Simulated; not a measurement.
# MoS2: single-point calculation

System: MoS2 (R-3m, 3 atoms in the cell).
Method: DFT, PBE, plane waves, PAW, spin-polarised.

The structure derives from an entry of the Crystallography Open Database. Some settings of this run were made unusual or wrong on purpose.

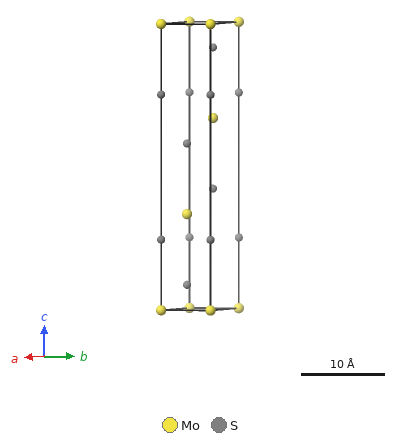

The structure as given in the input (ball-and-stick view of the cell 3 times as large as that of the calculation, set on its symmetry axes, seen at an oblique angle). An atom can appear more than once, as a periodic image.

## The input
```yaml
crystal:
  lattice:
    - [2.99576951, 1.72960833, 11.55869441]
    - [-2.99576951, 1.72960833, 11.55869441]
    - [0.0, -3.45921666, 11.55869441]
  atoms:
    - { symbol: Mo, position: [2.521630196635e-19, 2.521630196635e-19, 2.521630196589e-19], spin: 2.0 }
    - { symbol: S, position: [0.7532621580392, 0.7532621580392, 0.7532621580392] }
    - { symbol: S, position: [0.2467378419608, 0.2467378419608, 0.2467378419608] }
basis:
  ecutwfc: 420
  ecutrho_ratio: 4
kpoints:
  mp_grid: { grid: [8, 8, 8] }
hamiltonian:
  xc: pbe
scf:
  occupations: { method: gaussian, width: 0.05 }
  max_iter: 75
output:
  forces: true
  stress: true
magnetization:
  spin_polarized: true
```

Machine: 4 threads of Arm Neoverse V2, 24 GiB of memory available, shared host.

Launch command:
```bash
dft run input.yaml --threads 4 --pin off --max-ram 8192MiB --backend cpu --events-out ev --progress --plain --runs-dir out
```

## Output
```
basis.fft_grid_basis auto: the FFT boxes are laid along the combinations [[1, 0, -1], [0, 1, -1], [0, 0, 1]] of the cell's own vectors, 5.992, 5.992 and 12.065 Å long. The dense box has 45×45×81 points. Along the cell's own vectors, as sized, it would have 81×81×81, 3.24 times as many. Of the 12 symmetry operations that the crystal satisfies within crystal.symmetry.tolerance (time reversal apart; of a slab, those that keep its plane) the dense box along the cell's own vectors carries 12, and the one as laid loses 8 of those. basis.fft_grid_basis: typed keeps the cell's own vectors: state it where this run's energies or levels are differenced outside the engine with another run's, or held beside a run that keeps those vectors.
Engine: dft, aarch64-unknown-linux-gnu
Pseudopotentials: kind: paw
Pseudopotential: Mo, paw, valence charge 14, recommended cutoff 420 eV (normal), Mo.paw
Pseudopotential: S, paw, valence charge 6, recommended cutoff 420 eV (normal), S.paw
Functional definition: PBE
  parameter kappa = 0.804
  parameter beta = 0.06672455060314922
  exchange = pbe_x(kappa = kappa, mu = beta*pi^2/3)
  correlation = pbe_c(beta = beta)
Crystal: 3 atoms, lattice volume = 359.349 Å³
Basis set: ecut = 420 eV, 6993 PW (Γ), FFT grids on a1−a3, a2−a3, a3, exchange–correlation on 90×90×162 points (8 copies of the dense FFT grid, shifted against one another)
Bands: 18, of which v1, the nominal top of the filled ones, is band 13 counted from 1 (12 counted from 0)
Symmetry: 12 space group operations
Space group: R-3m (ITA 166), of the structure as read, at distance tolerance 7.1e-5 Å
Magnetic group: BNS 166.97 (UNI 1327), of the structure as read, at distance tolerance 7.1e-5 Å
k-points: 65 of 512
Non-local potential: Mo, projectors of the file, l = 0: 3, l = 1: 2, l = 2: 2, l = 3: 1
Non-local potential: S, projectors of the file, l = 0: 2, l = 1: 2, l = 2: 2
PAW form: soft (Blöchl's): semilocal exchange-correlation on the pseudo side does not see the compensation charge
PAW one-centre angular grid: Mo, 590 points (default); XC on 64 Gauss nodes
PAW one-centre angular grid: S, 110 points (default); XC on 64 Gauss nodes
Starting moments: Σ|m| = 2 μB on 1 of 3 sites
Initial wavefunctions: pseudopotential atomic-orbital guess
Functional: x = pbe(κ = 0.804, μ = 0.2195149727645171), c = pbe(β = 0.06672455060314922)
SCF iter   1: F=—  HF=-6748.080664 eV  |F-HF|=—  |Δ(HF+E_count)|=         —  Δρ=3.17e-2 (↑1.70e-2 ↓3.17e-2)  dr2=4.42e1  dr2_m=2.67e-1  M=2.030 μB ∫|m|=3.722 μB  β_m=0.30  ethr=3.10e-3  ⟨swp⟩=4.8  Hψ=9690  notcnv=0
Mixer restart at iter 1: flushing history
preconditioner: auto → none  [metal: Δε(μ)=0.007 eV  Ē_g=3.877 eV  σ=0.050 eV  W_gap=0.08  n_scr=36 (ndim 8)  ℏωp=8.3 eV  f_vac=0.425  D(μ)=29.36/eV (n_scr^D=356)  sad-step TF]
SCF iter   2: F=—  HF=-6747.879555 eV  |F-HF|=—  |Δ(HF+E_count)|=   2.01e-1  Δρ=2.44e-2 (↑2.44e-2 ↓2.38e-2)  dr2=2.50e0  dr2_m=1.80e0  M=2.039 μB ∫|m|=6.961 μB  β_m=0.33  ethr=3.10e-3  ⟨swp⟩=3.0  Hψ=5931  notcnv=0  defer=65
SCF iter   3: F=—  HF=-6747.872674 eV  |F-HF|=—  |Δ(HF+E_count)|=   6.88e-3  Δρ=2.68e-2 (↑2.68e-2 ↓1.49e-2)  dr2=1.62e0  dr2_m=1.41e0  M=2.000 μB ∫|m|=8.594 μB  β_m=0.51  ethr=3.10e-3  ⟨swp⟩=2.9  Hψ=4736  notcnv=0  defer=65
SCF iter   4: F=—  HF=-6748.437873 eV  |F-HF|=—  |Δ(HF+E_count)|=   5.65e-1  Δρ=1.24e-2 (↑1.24e-2 ↓8.72e-3)  dr2=3.89e-1  dr2_m=3.32e-1  M=2.000 μB ∫|m|=8.413 μB  β_m=0.49  ethr=3.10e-3  ⟨swp⟩=2.0  Hψ=4099  notcnv=0  defer=65
SCF iter   5: F=—  HF=-6748.614297 eV  |F-HF|=—  |Δ(HF+E_count)|=   1.76e-1  Δρ=4.15e-3 (↑4.15e-3 ↓2.09e-3)  dr2=5.77e-2  dr2_m=2.80e-2  M=2.000 μB ∫|m|=8.779 μB  β_m=0.66  ethr=1.50e-3  ⟨swp⟩=3.0  Hψ=4931  notcnv=0  defer=85
SCF iter   6: F=—  HF=-6748.642936 eV  |F-HF|=—  |Δ(HF+E_count)|=         —  Δρ=1.55e-3 (↑1.55e-3 ↓6.40e-4)  dr2=6.79e-3  dr2_m=3.79e-3  M=2.000 μB ∫|m|=8.766 μB  β_m=0.66  ethr=2.22e-4  ⟨swp⟩=2.5  Hψ=5015  notcnv=0  defer=101
Mixer restart at iter 6: flushing history
SCF iter   7: F=—  HF=-6748.648463 eV  |F-HF|=—  |Δ(HF+E_count)|=   5.53e-3  Δρ=1.71e-3 (↑1.71e-3 ↓4.75e-4)  dr2=2.23e-2  dr2_m=3.36e-3  M=2.000 μB ∫|m|=8.653 μB  β_m=0.44  ethr=2.61e-5  ⟨swp⟩=2.0  Hψ=4033  notcnv=0  defer=99  recentre
SCF iter   8: F=—  HF=-6748.650701 eV  |F-HF|=—  |Δ(HF+E_count)|=   2.24e-3  Δρ=1.89e-3 (↑1.89e-3 ↓4.72e-4)  dr2=1.68e-2  dr2_m=4.33e-3  M=2.000 μB ∫|m|=8.788 μB  β_m=0.59  ethr=2.61e-5  ⟨swp⟩=2.5  Hψ=4442  notcnv=0  defer=99
SCF iter   9: F=-6748.657430 eV  HF=-6748.654407 eV  |F-HF|=3.02e-3  |Δ(HF+E_count)|=   3.71e-3  Δρ=1.26e-3 (↑1.26e-3 ↓5.13e-4)  dr2=2.73e-3  dr2_m=2.56e-3  M=2.000 μB ∫|m|=8.745 μB  β_m=0.06  ethr=2.61e-5  ⟨swp⟩=2.1  Hψ=3600  notcnv=0  defer=99
SCF iter  10: F=-6748.660622 eV  HF=-6748.658326 eV  |F-HF|=2.30e-3  |Δ(HF+E_count)|=   3.92e-3  Δρ=9.47e-4 (↑9.47e-4 ↓6.19e-4)  dr2=1.13e-3  dr2_m=1.92e-3  M=2.000 μB ∫|m|=8.739 μB  β_m=0.05  ethr=1.05e-5  ⟨swp⟩=2.3  Hψ=3514  notcnv=0  defer=99
SCF iter  11: F=-6748.664882 eV  HF=-6748.664336 eV  |F-HF|=5.46e-4  |Δ(HF+E_count)|=   6.01e-3  Δρ=6.05e-4 (↑6.05e-4 ↓5.08e-4)  dr2=1.12e-3  dr2_m=8.78e-4  M=2.000 μB ∫|m|=8.738 μB  β_m=0.05  ethr=4.35e-6  ⟨swp⟩=2.5  Hψ=4234  notcnv=0  defer=99
SCF iter  12: F=-6748.666863 eV  HF=-6748.668625 eV  |F-HF|=1.76e-3  |Δ(HF+E_count)|=   4.29e-3  Δρ=5.60e-4 (↑5.60e-4 ↓3.93e-4)  dr2=3.19e-3  dr2_m=7.96e-5  M=2.000 μB ∫|m|=8.724 μB  β_m=0.28  ethr=4.30e-6  ⟨swp⟩=2.7  Hψ=4393  notcnv=0  defer=93
SCF iter  13: F=-6748.666909 eV  HF=-6748.666166 eV  |F-HF|=7.43e-4  |Δ(HF+E_count)|=   2.46e-3  Δρ=6.09e-4 (↑6.09e-4 ↓2.13e-4)  dr2=5.21e-4  dr2_m=5.50e-4  M=2.000 μB ∫|m|=8.734 μB  β_m=0.37  ethr=4.30e-6  ⟨swp⟩=2.7  Hψ=4650  notcnv=0  defer=93
SCF iter  14: F=-6748.667628 eV  HF=-6748.667325 eV  |F-HF|=3.03e-4  |Δ(HF+E_count)|=   1.16e-3  Δρ=7.11e-4 (↑7.11e-4 ↓5.85e-5)  dr2=1.82e-3  dr2_m=3.58e-4  M=2.000 μB ∫|m|=8.749 μB  β_m=0.47  ethr=2.00e-6  ⟨swp⟩=3.2  Hψ=5396  notcnv=0  defer=93
SCF iter  15: F=-6748.667977 eV  HF=-6748.667856 eV  |F-HF|=1.21e-4  |Δ(HF+E_count)|=   5.32e-4  Δρ=3.97e-4 (↑3.97e-4 ↓2.26e-5)  dr2=5.47e-4  dr2_m=1.18e-4  M=2.000 μB ∫|m|=8.747 μB  β_m=0.73  ethr=2.00e-6  ⟨swp⟩=2.0  Hψ=3720  notcnv=0  defer=93
SCF iter  16: F=-6748.668159 eV  HF=-6748.668155 eV  |F-HF|=3.93e-6  |Δ(HF+E_count)|=   2.99e-4  Δρ=1.01e-4 (↑1.01e-4 ↓7.11e-6)  dr2=3.43e-5  dr2_m=8.04e-6  M=2.000 μB ∫|m|=8.743 μB  β_m=0.63  ethr=2.00e-6  ⟨swp⟩=2.0  Hψ=3239  notcnv=0  defer=93
SCF iter  17: F=-6748.668170 eV  HF=-6748.668170 eV  |F-HF|=4.97e-8  |Δ(HF+E_count)|=   1.47e-5  Δρ=1.24e-5 (↑1.24e-5 ↓1.21e-6)  dr2=5.30e-7  dr2_m=1.36e-7  M=2.000 μB ∫|m|=8.743 μB  β_m=0.60  ethr=1.32e-7  ⟨swp⟩=2.0  Hψ=3511  notcnv=0  defer=93
SCF iter  18: F=-6748.668170 eV  HF=-6748.668170 eV  |F-HF|=5.15e-9  |Δ(HF+E_count)|=   1.24e-7  Δρ=8.53e-7 (↑8.53e-7 ↓8.07e-7)  dr2=2.81e-9  dr2_m=1.22e-9  M=2.000 μB ∫|m|=8.743 μB  β_m=0.80  ethr=2.04e-9  ⟨swp⟩=2.4  Hψ=3872  notcnv=0  defer=93
SCF iter  19: F=-6748.668170 eV  HF=-6748.668170 eV  |F-HF|=1.50e-9  |Δ(HF+E_count)|=   7.91e-9  Δρ=5.02e-7 (↑5.02e-7 ↓1.68e-7)  dr2=2.55e-9  dr2_m=2.89e-10  M=2.000 μB ∫|m|=8.743 μB  ethr=1.08e-11  ⟨swp⟩=1.5  Hψ=6896  notcnv=0
SCF 1 converged in 19 iterations: F = -6748.668170 eV  dr2 = 2.55e-9
  greatest PAW one-centre occupation: 0.999 electrons in one spin orbital (limit 2), on the Mo atom at site 0 (counted from 0), in its partial waves of l = 0
```

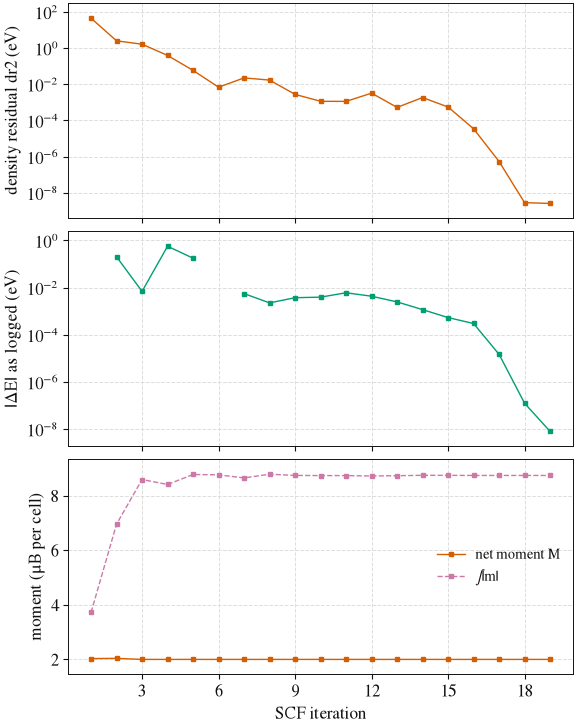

Convergence of the self-consistent field: density residual dr2, size of the energy change and magnetic moment against the SCF iteration. The residual falls unevenly and jumps up by a factor of two or more 3 times on the way down. The net moment stays at 2.0 μB per cell.

```
at 1 of the mixer's solves, the last at iteration 8, it left a direction of its history that read negative out of its fit and stepped the other way along it
SCF converged after 19 iterations
Magnetization: 2.0000 μB (14.0000 up, 12.0000 down)
Absolute magnetization: 8.7393 μB (∫|ρ↑−ρ↓|, with the PAW one-centre terms)
Spin contamination: 3.2473 ħ² per cell (⟨S²⟩ above its minimum at these occupations)
Per-site moments (μB) at R_I (Å): [(5.0711686807857586, 1.8895446045562407), (-1.6454214265897333, 1.8895446045562407), (-1.6454214265897333, 1.8895446045562414)]
Free energy (F): -6748.668170 eV
Harris-Foulkes:  -6748.668170 eV  (|F-HF|=1.50e-9)
Internal energy: -6748.656997 eV  (E = F + TS)
E sigma→0 (E₀):  -6748.662583 eV
Entropy (-TS):   -0.011173 eV (-3.724 meV/atom)
Fermi energy:    -3.004440 eV
--- Per-component energies (eV) ---
  E_band       = -457.330084
  E_kinetic    = 645.363361
  E_local      = -3135.485721  (includes V_loc(G=0)·N_el)
  E_nonlocal   = 209.123004
  E_hartree    = 1184.936173
  E_xc         = -366.604806
  E_vxc        = -388.324100  (∫ρ·V_xc dr)
  E_paw        = -4404.801037  (= ΣΔE_a)
  E_vpaw       = -157.880043  (= ΣTr[D̂ρ^β])
  E_aug_tail   = 0.000048  (compensation charges beyond the density's cutoff)
  E_ewald      = -881.188019
  E_smearing   = -0.011173  (= −TS)
  E_closure    = 0.000000  (closes the sum)
  Σ components = -6748.668170   (vs F -6748.668170, Δ=0.00e0)
--- Forces (eV/Å), atoms counted from 1 ---
  atom   1  Mo    -0.00000000     0.00000000    -0.00000000
  atom   2  S      0.00000000     0.00000000    -0.44391843
  atom   3  S      0.00000000    -0.00000000     0.44391843
  max |Σ_I F_I| component: 5.55e-17 eV/Å
--- Stress (GPa, compression-positive) ---
       -0.768657       0.000000      -0.000000
        0.000000      -0.768657       0.000000
        0.000000       0.000000      -1.215137
  P = ⅓ Tr σ = -0.9175 GPa (-9.175 kbar)
```

## What the run reported

- outcome: converged
- space group (tolerance 0.01 Å): R-3m (166)
- electrons treated: 26
- free energy: −6748.6682 eV
- Fermi energy: −3.004 eV
- net moment of the cell: 2.00 μB
- integrated absolute moment: 8.74 μB
- pressure: −0.92 GPa
- largest force (length of the vector): 0.444 eV/Å
- wall time: 16 s (CPU time 62 s)
- peak memory: 1.1 GiB

A setting was made wrong on purpose: a lattice typed in bohr (`crystal.lattice`). Numbers in bohr are read as ångström, so the cell is 1.89 times too large and the atoms hardly bond. The program still converged, but the numbers can't be taken as results for the intended system.
